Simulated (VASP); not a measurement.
# The band structure of In

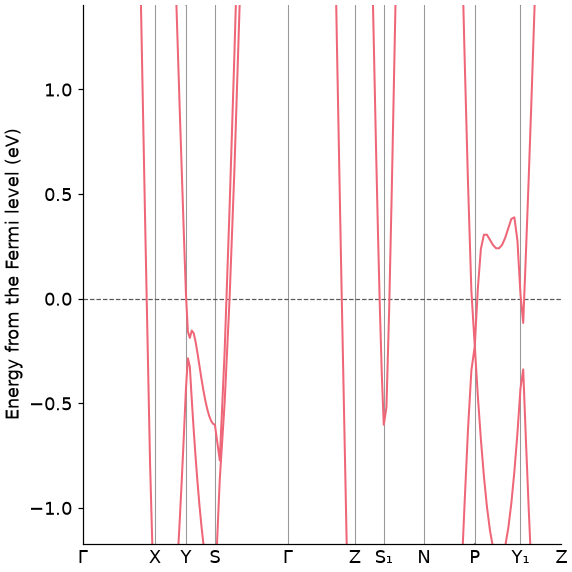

In (space group I4/mmm, No. 139); a = 3.251 Å and c = 4.947 Å. The plot shows bands calculated in VASP with the r²SCAN functional (14 × 14 × 14 k-points). Zero is the Fermi level.

There is no gap: two bands pass through the Fermi level on the path. The lowest of them runs from −3.64 eV at N to 11.11 eV at Γ. Another, higher up, runs from −0.77 eV between S and Γ (about 7 % of the way from S) to 11.11 eV at Γ. Spin–orbit coupling is left out; with In in the crystal it would split and shift some of these bands, gaps included.

The run (VASP, SCF and bands, r2SCAN, In, 1 atom, k-mesh 14×14×14, cutoff 400 eV) took 2.5 min on 2 MPI ranks of Intel Xeon Platinum 8559C (Emerald Rapids), shared host.
